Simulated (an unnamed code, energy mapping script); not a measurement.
# EuS in the rock-salt structure: exchange couplings from total energies

How strongly do the moments of EuS in the rock-salt structure couple under RPBE+U (6 eV)? The plan is to run several orders and fit a Heisenberg model.

Calculated with the unnamed code; RPBE with U = 6 eV on Eu f, ortho-atomic projectors; plane waves, U on orthogonalised atomic orbitals unless named otherwise, collinear spin, no spin–orbit coupling.

**What experiment says.**

“The Influence of Yb Doping and Sintering Conditions on the Magnetocaloric and Mechanical Properties of EuS” (2022, pmc:9457925) reports for EuS, rock salt (NaCl type), by powder X-ray diffraction (spark plasma sintered compact, 1200 C): lattice constant a (cubic lattice constant, sintered at 1200 C (unit not printed …) 5.9691 Å [Sintered polycrystal; unit not printed; table column headed sulfurization condition …].

“Interlayer coupling in EuS/SrS, EuS/PbSe and EuS/PbTe magnetic semiconductor superlatices” (2008, arxiv:0809.2529) quotes from earlier work for EuS, rocksalt (bulk EuS, quoted from earlier work): ordering temperature (Curie temperature, unpressurised) 16.6 K [Literature value quoted from a cited high-pressure neutron diffraction study.].

Most raw output is cut from this account.

### 1. The structure

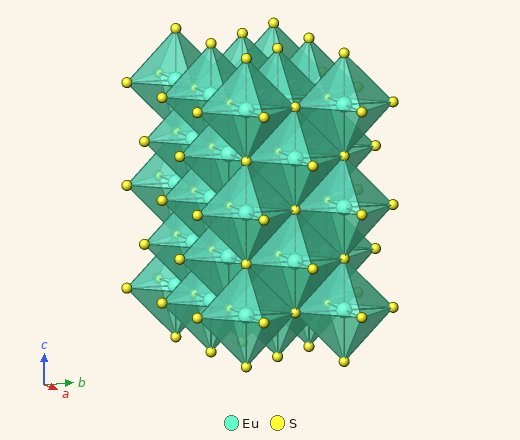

The starting structure, seen slightly off an axis (europium green, sulfur yellow). 2×1×2 cells are drawn. This picture shows the conventional cell, with its axes. Some periodic images of atoms are drawn too.

This cell was built for the study (rocksalt prototype, lattice guessed from radii), not taken from an experiment; the compound need not form in this structure.

The cell was relaxed beforehand in the unnamed code under PBE with U = 6 eV on Eu f, ortho-atomic projectors, from parallel moments.

A Hubbard U penalises fractional filling of the shell. It raises the cost of virtual hops to the neighbours, so couplings that rest on such hops usually weaken.

### 2. One set of occupation matrices for all orders

A corrected shell can settle in several orbital fillings. One parallel run, with an occupation width a fifth wider than the orders use, therefore is to supply the occupation matrices. All orders start from them.

input.yaml

```yaml
crystal:
  lattice:
    - [0.0, 2.998857262, 2.998857262]
    - [2.998857262, 0.0, 2.998857262]
    - [2.998857262, 2.998857262, 0.0]
  atoms:
    - { symbol: Eu, position: [0.0, 0.0, 0.0], spin: 7.0 }
    - { symbol: S, position: [0.5, 0.5, 0.5] }
magnetization:
  spin_polarized: true
kpoints:
  mp_grid: { grid: [7, 7, 7] }
hamiltonian:
  xc: rpbe
  hubbard:
    sites: [{ species: Eu, l: f, u_eff: 6.0 }]
    projectors: ortho-atomic
scf:
  occupations: { method: fermi_dirac, width: 0.06 }
output:
  eigenvalues: true
```

Command:

```sh
$ dft run input.yaml --threads 4 --pin off --max-ram 8192MiB --backend cpu --events-out ev --progress --plain --runs-dir out
```

Elapsed: 2.5 s, on 4 threads of Arm Neoverse V1, shared host; peak memory 0.36 GiB; 8.1 s of CPU time.

Read from the output:

| Quantity | Value |
| --- | --- |
| final state | ferromagnetic |
| electrons in the corrected shells | 6.972 e |
| largest moment | 6.886 μB |

### 3. Run 1 (parallel; cell A, 4 atoms)

The parallel order is the zero of energy for this cell and mesh.

input.yaml

```yaml
crystal:
  lattice:
    - [0.0, -2.998857262, -2.998857262]
    - [0.0, 2.998857262, -2.998857262]
    - [5.997714524, 0.0, 0.0]
  atoms:
    - { symbol: Eu, position: [0.5, 0.5, 0.5], spin: 7.0 }
    - { symbol: Eu, position: [0.0, 0.0, 0.0], spin: 7.0 }
    - { symbol: S, position: [0.5, 0.5, 0.0] }
    - { symbol: S, position: [0.0, 0.0, 0.5] }
magnetization:
  spin_polarized: true
kpoints:
  mp_grid: { grid: [6, 6, 5] }
hamiltonian:
  xc: rpbe
  hubbard:
    sites:
      - { species: Eu, l: f, u_eff: 6.0 }
      - { site: 0, l: f, u_eff: 6.0, starting_ns: [{ spin: up, occupation_matrix: eu1_major }, { spin: down, occupation_matrix: eu1_minor }] }
      - { site: 1, l: f, u_eff: 6.0, starting_ns: [{ spin: up, occupation_matrix: eu1_major }, { spin: down, occupation_matrix: eu1_minor }] }
    projectors: ortho-atomic
    occupation_matrices:
      eu1_major:
        matrix:
          - [0.993, 0.0, 0.0, 0.0, 0.0, 0.0, 0.0]
          - [0.0, 0.994, 0.0, 0.0, 0.0, 0.001, 0.0]
          - [0.0, 0.0, 0.994, 0.0, 0.0, 0.0, -0.001]
          - [0.0, 0.0, 0.0, 0.995, 0.0, 0.0, 0.0]
          - [0.0, 0.0, 0.0, 0.0, 0.996, 0.0, 0.0]
          - [0.0, 0.001, 0.0, 0.0, 0.0, 0.994, 0.0]
          - [0.0, 0.0, -0.001, 0.0, 0.0, 0.0, 0.994]
      eu1_minor:
        matrix:
          - [0.003, 0.0, 0.0, 0.0, 0.0, 0.0, 0.0]
          - [0.0, 0.002, 0.0, 0.0, 0.0, -0.001, 0.0]
          - [0.0, 0.0, 0.002, 0.0, 0.0, 0.0, 0.001]
          - [0.0, 0.0, 0.0, 0.001, 0.0, 0.0, 0.0]
          - [0.0, 0.0, 0.0, 0.0, 0.001, 0.0, 0.0]
          - [0.0, -0.001, 0.0, 0.0, 0.0, 0.002, 0.0]
          - [0.0, 0.0, 0.001, 0.0, 0.0, 0.0, 0.002]
scf:
  occupations: { method: fermi_dirac, width: 0.05 }
output:
  eigenvalues: true
```

The job ended after 11 s (4 threads; peak memory 0.6 GiB; 39 s of CPU time).

Spin moment in the sphere by atom:

```tsv
atom	spin moment in the sphere (μB)
Eu1	6.89
Eu2	6.89
S3	-0.07
S4	-0.07
```

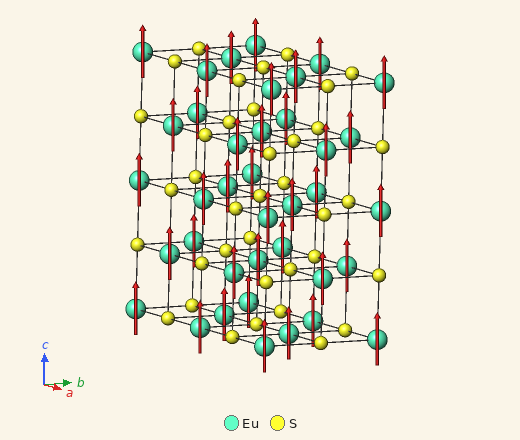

Spin moment in the sphere as arrows, the longest 6.89 μB. Up and down stand for the sign. Arrows give size and sign along the axis of quantisation, drawn up and down the page. 2×1×2 conventional cells are drawn. Some periodic images of atoms are drawn too.

The run ends ferromagnetic.

### 4. Compensated +− start in cell A (4 atoms)

This order reverses 8 of the 12 neighbours at 4.24 Å, 0 of the 6 neighbours at 6.00 Å and 16 of the 24 neighbours at 7.35 Å, counted for an average magnetic atom.

input.yaml, as its differences from that of step 3:

```diff
@@ -7,3 +7,3 @@
     - { symbol: Eu, position: [0.5, 0.5, 0.5], spin: 7.0 }
-    - { symbol: Eu, position: [0.0, 0.0, 0.0], spin: 7.0 }
+    - { symbol: Eu, position: [0.0, 0.0, 0.0], spin: -7.0 }
     - { symbol: S, position: [0.5, 0.5, 0.0] }
@@ -20,3 +20,3 @@
       - { site: 0, l: f, u_eff: 6.0, starting_ns: [{ spin: up, occupation_matrix: eu1_major }, { spin: down, occupation_matrix: eu1_minor }] }
-      - { site: 1, l: f, u_eff: 6.0, starting_ns: [{ spin: up, occupation_matrix: eu1_major }, { spin: down, occupation_matrix: eu1_minor }] }
+      - { site: 1, l: f, u_eff: 6.0, starting_ns: [{ spin: up, occupation_matrix: eu1_minor }, { spin: down, occupation_matrix: eu1_major }] }
     projectors: ortho-atomic
```

Wall time 8.1 s (4 threads); peak memory 0.63 GiB.

Spin moment in the sphere by atom:

```tsv
atom	spin moment in the sphere (μB)
Eu1	6.88
Eu2	-6.88
S3	0.02
S4	-0.02
```

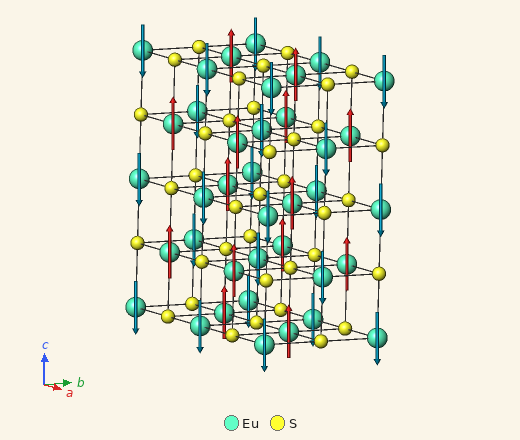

Spin moment in the sphere as arrows, the longest 6.88 μB. Up and down stand for the sign. Arrows give size and sign along the axis of quantisation, drawn up and down the page. The two directions have two colours. 2×1×2 conventional cells are drawn. Some periodic images of atoms are drawn too.

The run ends antiferromagnetic, 6.45 meV a magnetic atom above the parallel order of its cell.

### 5. Order 3: parallel, cell B of 4 atoms

A new cell needs its own zero of energy.

This run holds the same structure in another cell (c 5.998 → 7.346 Å, α 90.0 → 73.2°, β 90.0 → 73.2°, γ 90.0 → 60.0°).

input.yaml, as its differences from that of step 4:

```diff
@@ -3,9 +3,9 @@
     - [0.0, -2.998857262, -2.998857262]
-    - [0.0, 2.998857262, -2.998857262]
-    - [5.997714524, 0.0, 0.0]
+    - [-2.998857262, 0.0, -2.998857262]
+    - [2.998857262, 2.998857262, -5.997714524]
   atoms:
     - { symbol: Eu, position: [0.5, 0.5, 0.5], spin: 7.0 }
-    - { symbol: Eu, position: [0.0, 0.0, 0.0], spin: -7.0 }
-    - { symbol: S, position: [0.5, 0.5, 0.0] }
-    - { symbol: S, position: [0.0, 0.0, 0.5] }
+    - { symbol: Eu, position: [0.0, 0.0, 0.0], spin: 7.0 }
+    - { symbol: S, position: [0.75, 0.75, 0.75] }
+    - { symbol: S, position: [0.25, 0.25, 0.25] }
 magnetization:
@@ -13,3 +13,3 @@
 kpoints:
-  mp_grid: { grid: [6, 6, 5] }
+  mp_grid: { grid: [7, 7, 7] }
 hamiltonian:
@@ -20,3 +20,3 @@
       - { site: 0, l: f, u_eff: 6.0, starting_ns: [{ spin: up, occupation_matrix: eu1_major }, { spin: down, occupation_matrix: eu1_minor }] }
-      - { site: 1, l: f, u_eff: 6.0, starting_ns: [{ spin: up, occupation_matrix: eu1_minor }, { spin: down, occupation_matrix: eu1_major }] }
+      - { site: 1, l: f, u_eff: 6.0, starting_ns: [{ spin: up, occupation_matrix: eu1_major }, { spin: down, occupation_matrix: eu1_minor }] }
     projectors: ortho-atomic
```

Wall time 22 s (4 threads); peak memory 0.92 GiB; 77 s of CPU time.

The run ends ferromagnetic. For each magnetic atom its energy differs from the parallel run of the first cell by -0.20 meV, an error that one common reference would have brought in.

### 6. Compensated +− start in cell B (4 atoms)

This order reverses 6 of the 12 neighbours at 4.24 Å, 6 of the 6 neighbours at 6.00 Å and 12 of the 24 neighbours at 7.35 Å, counted for an average magnetic atom.

input.yaml, as its differences from that of step 5:

```diff
@@ -7,3 +7,3 @@
     - { symbol: Eu, position: [0.5, 0.5, 0.5], spin: 7.0 }
-    - { symbol: Eu, position: [0.0, 0.0, 0.0], spin: 7.0 }
+    - { symbol: Eu, position: [0.0, 0.0, 0.0], spin: -7.0 }
     - { symbol: S, position: [0.75, 0.75, 0.75] }
@@ -20,3 +20,3 @@
       - { site: 0, l: f, u_eff: 6.0, starting_ns: [{ spin: up, occupation_matrix: eu1_major }, { spin: down, occupation_matrix: eu1_minor }] }
-      - { site: 1, l: f, u_eff: 6.0, starting_ns: [{ spin: up, occupation_matrix: eu1_major }, { spin: down, occupation_matrix: eu1_minor }] }
+      - { site: 1, l: f, u_eff: 6.0, starting_ns: [{ spin: up, occupation_matrix: eu1_minor }, { spin: down, occupation_matrix: eu1_major }] }
     projectors: ortho-atomic
```

It took 9.9 s on 4 threads; peak memory 0.91 GiB; 38 s of CPU time.

The run ends antiferromagnetic, 3.79 meV a magnetic atom above the parallel order of its cell.

### 7. Order 5: parallel, cell C of 6 atoms

The parallel order again, as the reference for this cell.

input.yaml, as its differences from that of step 6:

```diff
@@ -3,9 +3,11 @@
     - [0.0, -2.998857262, -2.998857262]
-    - [-2.998857262, 0.0, -2.998857262]
-    - [2.998857262, 2.998857262, -5.997714524]
+    - [-5.997714524, 0.0, 0.0]
+    - [2.998857262, 5.997714524, -2.998857262]
   atoms:
-    - { symbol: Eu, position: [0.5, 0.5, 0.5], spin: 7.0 }
-    - { symbol: Eu, position: [0.0, 0.0, 0.0], spin: -7.0 }
-    - { symbol: S, position: [0.75, 0.75, 0.75] }
-    - { symbol: S, position: [0.25, 0.25, 0.25] }
+    - { symbol: Eu, position: [0.666666667, 0.666666667, 0.333333333], spin: 7.0 }
+    - { symbol: Eu, position: [0.333333333, 0.333333333, 0.666666667], spin: 7.0 }
+    - { symbol: Eu, position: [0.0, 0.0, 0.0], spin: 7.0 }
+    - { symbol: S, position: [0.666666667, 0.166666667, 0.333333333] }
+    - { symbol: S, position: [0.333333333, 0.833333333, 0.666666667] }
+    - { symbol: S, position: [0.0, 0.5, 0.0] }
 magnetization:
@@ -20,3 +22,4 @@
       - { site: 0, l: f, u_eff: 6.0, starting_ns: [{ spin: up, occupation_matrix: eu1_major }, { spin: down, occupation_matrix: eu1_minor }] }
-      - { site: 1, l: f, u_eff: 6.0, starting_ns: [{ spin: up, occupation_matrix: eu1_minor }, { spin: down, occupation_matrix: eu1_major }] }
+      - { site: 1, l: f, u_eff: 6.0, starting_ns: [{ spin: up, occupation_matrix: eu1_major }, { spin: down, occupation_matrix: eu1_minor }] }
+      - { site: 2, l: f, u_eff: 6.0, starting_ns: [{ spin: up, occupation_matrix: eu1_major }, { spin: down, occupation_matrix: eu1_minor }] }
     projectors: ortho-atomic
```

The job ended after 55 s (4 threads; peak memory 1.6 GiB; 3.1 min of CPU time).

The run ends ferromagnetic. For each magnetic atom its energy differs from the parallel run of the first cell by -0.30 meV, an error that one common reference would have brought in.

### 8. Run 6 (uncompensated ++−; cell C, 6 atoms)

This order reverses 6.67 of the 12 neighbours at 4.24 Å, 2.67 of the 6 neighbours at 6.00 Å and 8 of the 24 neighbours at 7.35 Å, counted for an average magnetic atom.

input.yaml, as its differences from that of step 7:

```diff
@@ -8,3 +8,3 @@
     - { symbol: Eu, position: [0.333333333, 0.333333333, 0.666666667], spin: 7.0 }
-    - { symbol: Eu, position: [0.0, 0.0, 0.0], spin: 7.0 }
+    - { symbol: Eu, position: [0.0, 0.0, 0.0], spin: -7.0 }
     - { symbol: S, position: [0.666666667, 0.166666667, 0.333333333] }
@@ -23,3 +23,3 @@
       - { site: 1, l: f, u_eff: 6.0, starting_ns: [{ spin: up, occupation_matrix: eu1_major }, { spin: down, occupation_matrix: eu1_minor }] }
-      - { site: 2, l: f, u_eff: 6.0, starting_ns: [{ spin: up, occupation_matrix: eu1_major }, { spin: down, occupation_matrix: eu1_minor }] }
+      - { site: 2, l: f, u_eff: 6.0, starting_ns: [{ spin: up, occupation_matrix: eu1_minor }, { spin: down, occupation_matrix: eu1_major }] }
     projectors: ortho-atomic
```

The job ended after 45 s (4 threads; peak memory 1.7 GiB; 2.8 min of CPU time).

The run ends ferrimagnetic, 4.96 meV a magnetic atom above the parallel order of its cell.

### 9. Parallel start in cell D (6 atoms)

This run holds the same structure in another cell (b 5.998 → 4.241 Å, c 7.346 → 10.388 Å, α 114.1 → 90.0°, β 106.8 → 90.0°, γ 90.0 → 120.0°).

input.yaml

```yaml
crystal:
  lattice:
    - [0.0, 2.998857262, 2.998857262]
    - [-2.998857262, 0.0, -2.998857262]
    - [-5.997714524, -5.997714524, 5.997714524]
  atoms:
    - { symbol: Eu, position: [0.0, 0.0, 0.0], spin: 7.0 }
    - { symbol: Eu, position: [0.333333333, 0.666666667, 0.666666667], spin: 7.0 }
    - { symbol: Eu, position: [0.666666667, 0.333333333, 0.333333333], spin: 7.0 }
    - { symbol: S, position: [0.666666667, 0.333333333, 0.833333333] }
    - { symbol: S, position: [0.0, 0.0, 0.5] }
    - { symbol: S, position: [0.333333333, 0.666666667, 0.166666667] }
magnetization:
  spin_polarized: true
kpoints:
  mp_grid: { grid: [7, 7, 3] }
hamiltonian:
  xc: rpbe
  hubbard:
    sites:
      - { species: Eu, l: f, u_eff: 6.0 }
      - { site: 0, l: f, u_eff: 6.0, starting_ns: [{ spin: up, occupation_matrix: eu1_major }, { spin: down, occupation_matrix: eu1_minor }] }
      - { site: 1, l: f, u_eff: 6.0, starting_ns: [{ spin: up, occupation_matrix: eu1_major }, { spin: down, occupation_matrix: eu1_minor }] }
      - { site: 2, l: f, u_eff: 6.0, starting_ns: [{ spin: up, occupation_matrix: eu1_major }, { spin: down, occupation_matrix: eu1_minor }] }
    projectors: ortho-atomic
    occupation_matrices:
      eu1_major:
        matrix:
          - [0.993, 0.0, 0.0, 0.0, 0.0, 0.0, 0.0]
          - [0.0, 0.994, 0.0, 0.0, 0.0, 0.001, 0.0]
          - [0.0, 0.0, 0.994, 0.0, 0.0, 0.0, -0.001]
          - [0.0, 0.0, 0.0, 0.995, 0.0, 0.0, 0.0]
          - [0.0, 0.0, 0.0, 0.0, 0.996, 0.0, 0.0]
          - [0.0, 0.001, 0.0, 0.0, 0.0, 0.994, 0.0]
          - [0.0, 0.0, -0.001, 0.0, 0.0, 0.0, 0.994]
      eu1_minor:
        matrix:
          - [0.003, 0.0, 0.0, 0.0, 0.0, 0.0, 0.0]
          - [0.0, 0.002, 0.0, 0.0, 0.0, -0.001, 0.0]
          - [0.0, 0.0, 0.002, 0.0, 0.0, 0.0, 0.001]
          - [0.0, 0.0, 0.0, 0.001, 0.0, 0.0, 0.0]
          - [0.0, 0.0, 0.0, 0.0, 0.001, 0.0, 0.0]
          - [0.0, -0.001, 0.0, 0.0, 0.0, 0.002, 0.0]
          - [0.0, 0.0, 0.001, 0.0, 0.0, 0.0, 0.002]
scf:
  occupations: { method: fermi_dirac, width: 0.05 }
output:
  eigenvalues: true
```

It took 27 s on 4 threads; peak memory 1 GiB; 89 s of CPU time.

The run ends ferromagnetic. For each magnetic atom its energy differs from the parallel run of the first cell by -0.23 meV, an error that one common reference would have brought in.

### 10. Run 8 (uncompensated ++−; cell D, 6 atoms)

This order reverses 4 of the 12 neighbours at 4.24 Å, 4 of the 6 neighbours at 6.00 Å and 12 of the 24 neighbours at 7.35 Å, counted for an average magnetic atom.

input.yaml, as its differences from that of step 9:

```diff
@@ -8,3 +8,3 @@
     - { symbol: Eu, position: [0.333333333, 0.666666667, 0.666666667], spin: 7.0 }
-    - { symbol: Eu, position: [0.666666667, 0.333333333, 0.333333333], spin: 7.0 }
+    - { symbol: Eu, position: [0.666666667, 0.333333333, 0.333333333], spin: -7.0 }
     - { symbol: S, position: [0.666666667, 0.333333333, 0.833333333] }
@@ -23,3 +23,3 @@
       - { site: 1, l: f, u_eff: 6.0, starting_ns: [{ spin: up, occupation_matrix: eu1_major }, { spin: down, occupation_matrix: eu1_minor }] }
-      - { site: 2, l: f, u_eff: 6.0, starting_ns: [{ spin: up, occupation_matrix: eu1_major }, { spin: down, occupation_matrix: eu1_minor }] }
+      - { site: 2, l: f, u_eff: 6.0, starting_ns: [{ spin: up, occupation_matrix: eu1_minor }, { spin: down, occupation_matrix: eu1_major }] }
     projectors: ortho-atomic
```

Run time: 22 s. Hardware: 4 threads; peak memory 1 GiB; 83 s of CPU time.

The run ends ferrimagnetic, 2.57 meV a magnetic atom above the parallel order of its cell.

### 11. Order 9: parallel, cell E of 6 atoms

This run holds the same structure in another cell (c 10.388 → 9.483 Å, α 90.0 → 102.9°, β 90.0 → 102.9°, γ 120.0 → 90.0°).

input.yaml, as its differences from that of step 10:

```diff
@@ -3,11 +3,11 @@
     - [0.0, 2.998857262, 2.998857262]
-    - [-2.998857262, 0.0, -2.998857262]
-    - [-5.997714524, -5.997714524, 5.997714524]
+    - [0.0, 2.998857262, -2.998857262]
+    - [-8.996571786, -2.998857262, 0.0]
   atoms:
     - { symbol: Eu, position: [0.0, 0.0, 0.0], spin: 7.0 }
-    - { symbol: Eu, position: [0.333333333, 0.666666667, 0.666666667], spin: 7.0 }
-    - { symbol: Eu, position: [0.666666667, 0.333333333, 0.333333333], spin: -7.0 }
-    - { symbol: S, position: [0.666666667, 0.333333333, 0.833333333] }
-    - { symbol: S, position: [0.0, 0.0, 0.5] }
-    - { symbol: S, position: [0.333333333, 0.666666667, 0.166666667] }
+    - { symbol: Eu, position: [0.333333333, 0.333333333, 0.666666667], spin: 7.0 }
+    - { symbol: Eu, position: [0.666666667, 0.666666667, 0.333333333], spin: 7.0 }
+    - { symbol: S, position: [0.833333333, 0.833333333, 0.666666667] }
+    - { symbol: S, position: [0.166666667, 0.166666667, 0.333333333] }
+    - { symbol: S, position: [0.5, 0.5, 0.0] }
 magnetization:
@@ -15,3 +15,3 @@
 kpoints:
-  mp_grid: { grid: [7, 7, 3] }
+  mp_grid: { grid: [6, 6, 6] }
 hamiltonian:
@@ -23,3 +23,3 @@
       - { site: 1, l: f, u_eff: 6.0, starting_ns: [{ spin: up, occupation_matrix: eu1_major }, { spin: down, occupation_matrix: eu1_minor }] }
-      - { site: 2, l: f, u_eff: 6.0, starting_ns: [{ spin: up, occupation_matrix: eu1_minor }, { spin: down, occupation_matrix: eu1_major }] }
+      - { site: 2, l: f, u_eff: 6.0, starting_ns: [{ spin: up, occupation_matrix: eu1_major }, { spin: down, occupation_matrix: eu1_minor }] }
     projectors: ortho-atomic
```

The job ended after 35 s (4 threads; peak memory 1 GiB; 2 min of CPU time).

The run ends ferromagnetic. For each magnetic atom its energy differs from the parallel run of the first cell by -0.07 meV, an error that one common reference would have brought in.

[end of part 1 of 2]

[Logs and program files are shortened in this print: banners, set-up blocks, solver, clock and traceback lines can be left out without a mark of their own.]

[Logs are printed without paths, hosts, clocks, repeated set-up lines and the standing remarks that a program may print on its own settings, such as how far it seeks lower states.]

[Hosts, paths, dates, database ids (printed as entryN), source tags and the programs' standing remarks are cut or masked in the printed files.]

[Where a cell is said to come from a database of computed structures, the database is the Materials Project.]
